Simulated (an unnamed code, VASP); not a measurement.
# Cross-check of CdSe (Cadmoselite) between VASP and the unnamed code, part 2 of 3

Wanted: the spread between two codes on one cell, functional and k mesh.  Valence electrons are named where the data sets of a main pair hold unlike numbers.

VASP 6.6.1 and the unnamed code.

So far: Set-up; the unnamed code: band structure, HSE06.

**3. VASP: band structure, HSE06**

Level of this step: HSE06; plane waves and PAW (Cd, Se) (VASP).

The same cell, functional, mesh and smearing now go to VASP, with its own data sets.

Lines of VASP's logs that name or quote its potential files are left out.

The run reads the wave functions of an earlier VASP run, which isn't shown here.

Contents of INCAR:

```
SYSTEM = CdSe
PREC = Accurate
ENCUT = 400
EDIFF = 1E-06
NELM = 100
ISMEAR = 0
SIGMA = 0.02
LREAL = .FALSE.
ALGO = Normal
LHFCALC = .TRUE.
AEXX = 0.25
GGA = PE
HFSCREEN = 0.2
LASPH = .TRUE.
NBANDS = 24
PRECFOCK = Fast
LORBIT = 11
LWAVE = .FALSE.
LCHARG = .FALSE.
KPAR = 4
```

Contents of POSCAR:

```
CdSe
1.0
    4.2990000000      0.0000000000      0.0000000000
   -2.1495000000      3.7230432109      0.0000000000
    0.0000000000      0.0000000000      7.0100000000
Cd Se
2 2
Direct
    0.3333333333      0.6666666667      0.0000000000
    0.6666666667      0.3333333333      0.5000000000
    0.3333333333      0.6666666667      0.3767900000
    0.6666666667      0.3333333333      0.8767900000
```

Contents of KPOINTS:

```
Automatic mesh
0
Gamma
4 4 2
0 0 0
```

Contents of KPOINTS_OPT:

```
Line mode
6
Line-mode
Reciprocal
  0.00000000   0.00000000   0.00000000 GAMMA
  0.50000000   0.00000000   0.00000000 M

  0.50000000   0.00000000   0.00000000 M
  0.33333333   0.33333333   0.00000000 K

  0.33333333   0.33333333   0.00000000 K
  0.00000000   0.00000000   0.00000000 GAMMA

  0.00000000   0.00000000   0.00000000 GAMMA
  0.00000000   0.00000000   0.50000000 A

  0.00000000   0.00000000   0.50000000 A
  0.50000000   0.00000000   0.50000000 L

  0.50000000   0.00000000   0.50000000 L
  0.33333333   0.33333333   0.50000000 H

  0.33333333   0.33333333   0.50000000 H
  0.00000000   0.00000000   0.50000000 A

  0.50000000   0.00000000   0.50000000 L
  0.50000000   0.00000000   0.00000000 M

  0.33333333   0.33333333   0.00000000 K
  0.33333333   0.33333333   0.50000000 H
```

The projector-augmented-wave data sets are Cd and Se (PBE family, release 64).

Command:

```
$ mpirun -np 8 vasp_std
```

Numbers of over 12 decimals in the logs are rounded to 6 here.

The program printed:

```text
[banner, memory and clock lines left out]
running    8 mpi-ranks, on    1 nodes
 distrk:  each k-point on    2 cores,    4 groups
 distr:  one band on    1 cores,    2 groups

 POSCAR found type information on POSCAR CdSe
 POSCAR found :  2 types and       4 ions
|                                                                             |
|           W    W    AA    RRRRR   N    N  II  N    N   GGGG   !!!           |
|           W    W   A  A   R    R  NN   N  II  NN   N  G    G  !!!           |
|           W    W  A    A  R    R  N N  N  II  N N  N  G       !!!           |
|           W WW W  AAAAAA  RRRRR   N  N N  II  N  N N  G  GGG   !            |
|           WW  WW  A    A  R   R   N   NN  II  N   NN  G    G                |
|           W    W  A    A  R    R  N    N  II  N    N   GGGG   !!!           |
|                                                                             |
|     For optimal performance we recommend to set                             |
|       NCORE = 2 up to number-of-cores-per-socket                            |
|     NCORE specifies how many cores store one orbital (NPAR=cpu/NCORE).      |
|     This setting can greatly improve the performance of VASP for DFT.       |
|     The default, NCORE=1 might be grossly inefficient on modern             |
|     multi-core architectures or massively parallel machines. Do your        |
|     Unfortunately you need to use the default for GW and RPA                |
|     calculations (for HF NCORE is supported but not extensively tested      |
|     yet).                                                                   |
|                                                                             |

 LDA part: xc-table for (Slater+PW92), standard interpolation
 found WAVECAR, reading the header
 POSCAR, INCAR and KPOINTS ok, starting setup
 FFT: planning ... GRIDC
 FFT: planning ... GRID_SOFT
 FFT: planning ... GRID
 reading WAVECAR
 the WAVECAR file was read successfully
 initial charge from wavefunction
 entering main loop
       N       E                     dE             d eps       ncg     rms          rms(c)
DAV:   1    -0.136595533028E+02   -0.13660E+02   -0.10045E+00   392   0.797E+00    0.295E+00
DAV:   2    -0.136692688459E+02   -0.97155E-02   -0.84353E-02   432   0.306E+00    0.178E+00
DAV:   3    -0.136665474737E+02    0.27214E-02   -0.62899E-03   440   0.814E-01    0.109E+00
DAV:   4    -0.136658285853E+02    0.71889E-03   -0.89531E-04   440   0.246E-01    0.645E-01
DAV:   5    -0.136656435840E+02    0.18500E-03   -0.20043E-04   440   0.910E-02    0.377E-01
DAV:   6    -0.136655885273E+02    0.55057E-04   -0.35812E-05   440   0.412E-02    0.218E-01
DAV:   7    -0.136655686201E+02    0.19907E-04   -0.69359E-06   440   0.199E-02    0.125E-01
DAV:   8    -0.136655620699E+02    0.65503E-05   -0.29228E-06   408   0.122E-02    0.714E-02
DAV:   9    -0.136655601610E+02    0.19088E-05   -0.12049E-06   360   0.753E-03    0.408E-02
DAV:  10    -0.136655597001E+02    0.46097E-06   -0.46144E-07   264   0.475E-03
   1 F= -.13665560E+02 E0= -.13665560E+02  d E =-.530727E-14
 Start KPOINTS_OPT (optional k-point list driver)
k-point batch [1-8\54]
       N       E                     dE             ncg
DAV:   1     0.307396857310E+03   -0.42693E+04      384
DAV:   2    -0.178704701673E+04   -0.20944E+04      424
DAV:   3    -0.192917412749E+04   -0.14213E+03      440
DAV:   4    -0.193274101644E+04   -0.35669E+01      456
DAV:   5    -0.193277321690E+04   -0.32200E-01      464
DAV:   6    -0.193277353102E+04   -0.31412E-03      448
DAV:   7    -0.193277353568E+04   -0.46589E-05      392
DAV:   8    -0.193277353579E+04   -0.10757E-06      312
[...]
k-point batch [49-54\54]
       N       E                     dE             ncg
DAV:   1     0.196065047841E+04   -0.58614E+04      288
DAV:   2     0.428421950727E+03   -0.15322E+04      312
DAV:   3     0.336046082043E+03   -0.92376E+02      352
DAV:   4     0.334433223490E+03   -0.16129E+01      352
DAV:   5     0.334421646365E+03   -0.11577E-01      336
DAV:   6     0.334421560326E+03   -0.86039E-04      328
DAV:   7     0.334421559571E+03   -0.75487E-06      240
```

Parts of OUTCAR (step 3):

```text
ion  position               nearest neighbor table
   1  0.333  0.667  0.000-   4 2.63   4 2.63   4 2.63   3 2.64
   2  0.667  0.333  0.500-   3 2.63   3 2.63   3 2.63   4 2.64
   3  0.333  0.667  0.377-   2 2.63   2 2.63   2 2.63   1 2.64
   4  0.667  0.333  0.877-   1 2.63   1 2.63   1 2.63   2 2.64

  LATTYP: Found a hexagonal cell.
 ALAT       =     4.2990000000
 C/A-ratio  =     1.6306117702

 Subroutine GETGRP returns: Found 12 space group operations
 (whereof  6 operations were pure point group operations)

The static configuration has the point symmetry C_3v.
 The point group associated with its full space group is C_6v.

 Found      8 irreducible k-points:

   k-points           NKPTS =      8   k-points in BZ     NKDIM =     32   number of bands    NBANDS=     24

   dimension x,y,z NGX =    28 NGY =   28 NGZ =   48
   dimension x,y,z NGXF=    56 NGYF=   56 NGZF=   96

   ENCUT  =  400.0 eV  29.40 Ry    5.42 a.u.   7.01  7.01 11.43*2*pi/ulx,y,z

   NELECT =      36.0000    total number of electrons

 k-points in reciprocal lattice and weights: Automatic mesh
   0.00000000  0.00000000  0.00000000       0.031
   0.25000000  0.00000000  0.00000000       0.188
   0.50000000  0.00000000  0.00000000       0.094
   0.25000000  0.25000000  0.00000000       0.188
   0.00000000  0.00000000  0.50000000       0.031
   0.25000000  0.00000000  0.50000000       0.188
   0.50000000  0.00000000  0.50000000       0.094
   0.25000000  0.25000000  0.50000000       0.188

  exchange ACFDT corr.  =         0.00000000  see jH, gK, PRB 81, 115126

 average (electrostatic) potential at core
       1 -33.5161       2 -33.5161       3 -52.6791       4 -52.6791

 E-fermi :   0.4616

 k-point     1 :       0.0000    0.0000    0.0000
  band No.  band energies     occupation
    ...
     14      -0.4618      2.00000
     15      -0.4618      2.00000
     16       0.3233      2.00000
     17       0.3604      2.00000
     18       0.3604      2.00000
     19       2.0164      0.00000
     20       3.5646      0.00000
     21       7.2801      0.00000
     22       7.2801      0.00000
     23       7.5905      0.00000
    ...

 k-point     2 :       0.2500    0.0000    0.0000
  band No.  band energies     occupation
    ...
     14      -2.3050      2.00000
     15      -1.8492      2.00000
     16      -1.1066      2.00000
     17      -0.1739      2.00000
     18      -0.0590      2.00000
     19       3.9559      0.00000
     20       4.8613      0.00000
     21       6.5557      0.00000
     22       7.3242      0.00000
     23       7.9137      0.00000
    ...

 k-point     3 :       0.5000    0.0000    0.0000
  band No.  band energies     occupation
    ...
     14      -3.5105      2.00000
     15      -2.4802      2.00000
     16      -1.6387      2.00000
     17      -1.0482      2.00000
     18      -0.4623      2.00000
     19       4.6324      0.00000
     20       4.6375      0.00000
     21       6.0381      0.00000
     22       7.7224      0.00000
     23       7.8847      0.00000
    ...

  energy-cutoff  :      400.00
  volume of cell :      112.20
      direct lattice vectors                 reciprocal lattice vectors
     4.299000000  0.000000000  0.000000000     0.232612235  0.134298737  0.000000000
    -2.149500000  3.723043211  0.000000000     0.000000000  0.268597473  0.000000000
     0.000000000  0.000000000  7.010000000     0.000000000  0.000000000  0.142653352

 POSITION                                       TOTAL-FORCE (eV/Angst)
 -----------------------------------------------------------------------------------
     -0.00000      2.48203      0.00000        -0.000000      0.000000      0.045130
      2.14950      1.24101      3.50500         0.000000     -0.000000      0.045130
     -0.00000      2.48203      2.64130         0.000000     -0.000000     -0.045130
      2.14950      1.24101      6.14630        -0.000000      0.000000     -0.045130
 -----------------------------------------------------------------------------------
    total drift:                                0.000022      0.000007     -0.000224

  FREE ENERGIE OF THE ION-ELECTRON SYSTEM (eV)
  ---------------------------------------------------
  free  energy   TOTEN  =       -13.6655597001 eV

  energy  without entropy=      -13.6655597001  energy(sigma->0) =      -13.66555970

 total charge
# of ion       s       p       d       tot
------------------------------------------
    1        0.413   0.312   9.595  10.320
    2        0.413   0.312   9.595  10.320
    3        1.447   2.468   0.020   3.936
    4        1.447   2.468   0.020   3.936
--------------------------------------------------
tot          3.720   5.562  19.230  28.512

[... 3 further parts left out ...]
```

Spin-orbit coupling is off here; it would split degenerate levels, and it lifts a valence top of Se p states by about 0.1 eV.

**4. Differences**

Known differences besides the potentials themselves: exact exchange at q = 0 is treated differently, which shows on coarse meshes; VASP keeps PBE cores, the unnamed code makes them for the functional; the data sets hold 72 valence electrons in the unnamed code (on its default PAW (the set named soft_2) files) and 36 in VASP; the cutoff is 420 eV in the unnamed code and 400 eV in VASP; VASP takes a coarser grid for exact exchange (PRECFOCK = Fast). Total energies have different zeros and are not compared.

Both answers:

| quantity | unnamed code | VASP | difference |
| --- | --- | --- | --- |
| gap over the path points (eV) | 1.654 | 1.656 | -0.002 |

Forces (eV/Å; atoms numbered as in POSCAR):

| atom | unnamed code x, y, z | VASP x, y, z |
| --- | --- | --- |
| Cd1 | 0.000, 0.000, 0.044 | 0.000, 0.000, 0.045 |
| Cd2 | 0.000, 0.000, 0.044 | 0.000, 0.000, 0.045 |
| Se3 | 0.000, 0.000, -0.044 | 0.000, 0.000, -0.045 |
| Se4 | 0.000, 0.000, -0.044 | 0.000, 0.000, -0.045 |

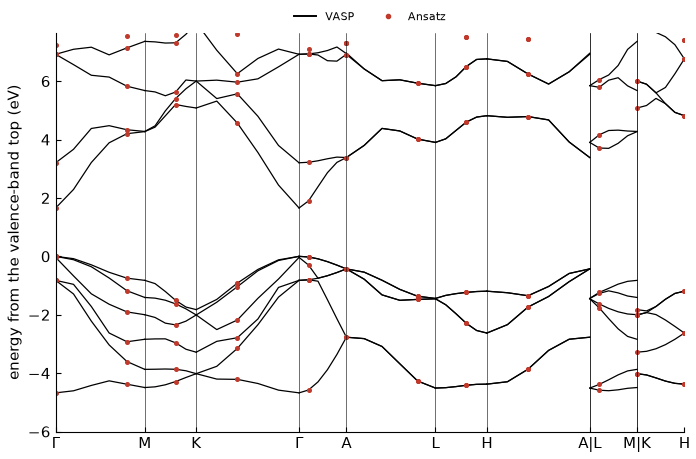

Bands from VASP (lines) and levels from the unnamed code (dots). Dots without a line are higher empty bands that the VASP plot leaves out.

Levels at points of the path, from each program's valence-band top (eV; 4 filled, then empty):

| k (reciprocal lattice) | unnamed code | VASP |
| --- | --- | --- |
| 0.000 0.000 0.000 | -0.82 -0.04 0.00 0.00 1.65 3.20 6.92 | -0.82 -0.04 0.00 0.00 1.66 3.20 6.92 |
| 0.400 0.000 0.000 | -2.93 -1.91 -1.18 -0.75 4.19 4.33 5.82 | -2.92 -1.90 -1.18 -0.75 4.20 4.34 5.83 |
| 0.400 0.200 0.000 | -2.96 -2.35 -1.63 -1.51 5.19 5.40 5.62 | -2.96 -2.35 -1.63 -1.51 5.20 5.41 5.63 |
| 0.200 0.200 0.000 | -2.79 -2.18 -1.04 -0.92 4.56 5.56 5.96 | -2.79 -2.18 -1.04 -0.92 4.57 5.57 5.96 |
| 0.000 0.000 0.100 | -0.80 -0.30 -0.02 -0.02 1.90 3.22 6.93 | -0.80 -0.30 -0.02 -0.02 1.90 3.22 6.93 |
| 0.000 0.000 0.500 | -0.43 -0.43 -0.43 -0.43 3.38 3.38 6.90 | -0.43 -0.43 -0.43 -0.43 3.38 3.38 6.92 |
| 0.400 0.000 0.500 | -1.48 -1.48 -1.37 -1.37 4.01 4.01 5.92 | -1.48 -1.48 -1.37 -1.37 4.02 4.02 5.93 |
| 0.400 0.200 0.500 | -2.29 -2.29 -1.24 -1.24 4.59 4.59 6.49 | -2.29 -2.29 -1.24 -1.24 4.60 4.60 6.50 |
| 0.200 0.200 0.500 | -1.74 -1.74 -1.35 -1.35 4.78 4.78 6.24 | -1.74 -1.74 -1.35 -1.35 4.79 4.79 6.25 |
| 0.500 0.000 0.400 | -1.76 -1.63 -1.27 -1.24 3.70 4.16 5.78 | -1.76 -1.63 -1.27 -1.24 3.71 4.16 5.79 |

The forces differ by 0.9 meV/Å r.m.s., which is 3.5 % of the r.m.s. force of 0.026 eV/Å (both taken over all components). Among the levels compared at these points, filled levels agree within 2 meV and empty ones within 21 meV.

**5. VASP: band structure, HSE03**

The same path points are solved in both programs, so levels can be compared one by one.

The run reads the wave functions of an earlier VASP run, which isn't shown here.

Edit INCAR of step 3 so:

```diff
@@ -12,3 +12,3 @@
 GGA = PE
-HFSCREEN = 0.2
+HFSCREEN = 0.3
 LASPH = .TRUE.
```

POSCAR is that of step 3.

KPOINTS is that of step 3.

KPOINTS_OPT is that of step 3.

Command:

```
$ mpirun -np 8 vasp_std
```

The program printed:

```text
[banner, memory and clock lines left out]
running    8 mpi-ranks, on    1 nodes
[...]
[... a notice as in an earlier step ...]

 LDA part: xc-table for (Slater+PW92), standard interpolation
 found WAVECAR, reading the header
 POSCAR, INCAR and KPOINTS ok, starting setup
[...]
reading WAVECAR
 the WAVECAR file was read successfully
 initial charge from wavefunction
 entering main loop
       N       E                     dE             d eps       ncg     rms          rms(c)
DAV:   1    -0.131998111344E+02   -0.13200E+02   -0.94173E-01   384   0.782E+00    0.287E+00
DAV:   2    -0.132052210288E+02   -0.54099E-02   -0.79238E-02   432   0.309E+00    0.170E+00
DAV:   3    -0.132027601210E+02    0.24609E-02   -0.59572E-03   448   0.796E-01    0.104E+00
DAV:   4    -0.132021619216E+02    0.59820E-03   -0.76307E-04   440   0.228E-01    0.615E-01
DAV:   6    -0.132019498019E+02    0.50247E-04   -0.26634E-05   440   0.360E-02    0.207E-01
DAV:   7    -0.132019321215E+02    0.17680E-04   -0.57699E-06   440   0.180E-02    0.118E-01
[...]
DAV:   9    -0.132019246132E+02    0.16621E-05   -0.10427E-06   304   0.710E-03    0.386E-02
DAV:  10    -0.132019242168E+02    0.39643E-06   -0.39555E-07   272   0.443E-03
   1 F= -.13201924E+02 E0= -.13201924E+02  d E =-.110486E-22
 Start KPOINTS_OPT (optional k-point list driver)
k-point batch [1-8\54]
       N       E                     dE             ncg
DAV:   1     0.325922317233E+03   -0.42507E+04      384
DAV:   2    -0.173690797422E+04   -0.20628E+04      424
DAV:   3    -0.187687602803E+04   -0.13997E+03      440
DAV:   4    -0.188046299531E+04   -0.35870E+01      456
DAV:   5    -0.188049556821E+04   -0.32573E-01      488
DAV:   6    -0.188049589335E+04   -0.32515E-03      448
DAV:   7    -0.188049589838E+04   -0.50309E-05      392
DAV:   8    -0.188049589850E+04   -0.11987E-06      312
[...]
k-point batch [49-54\54]
       N       E                     dE             ncg
DAV:   1     0.197758318582E+04   -0.58444E+04      288
DAV:   2     0.467536178413E+03   -0.15100E+04      312
DAV:   3     0.376034942694E+03   -0.91501E+02      352
DAV:   4     0.374409257492E+03   -0.16257E+01      352
DAV:   5     0.374397645938E+03   -0.11612E-01      336
DAV:   6     0.374397560340E+03   -0.85599E-04      328
DAV:   7     0.374397559598E+03   -0.74189E-06      240
```

[end of part 2 of 3]

[Lines on the potential files, build, host, timing and source positions are cut from VASP's logs without a mark.]

[Logs are printed without paths, hosts, clocks, repeated set-up lines and the standing remarks that a program may print on its own settings, such as how far it seeks lower states.]

[Hosts, paths, dates, database ids (printed as entryN), source tags and the programs' standing remarks are cut or masked in the printed files.]
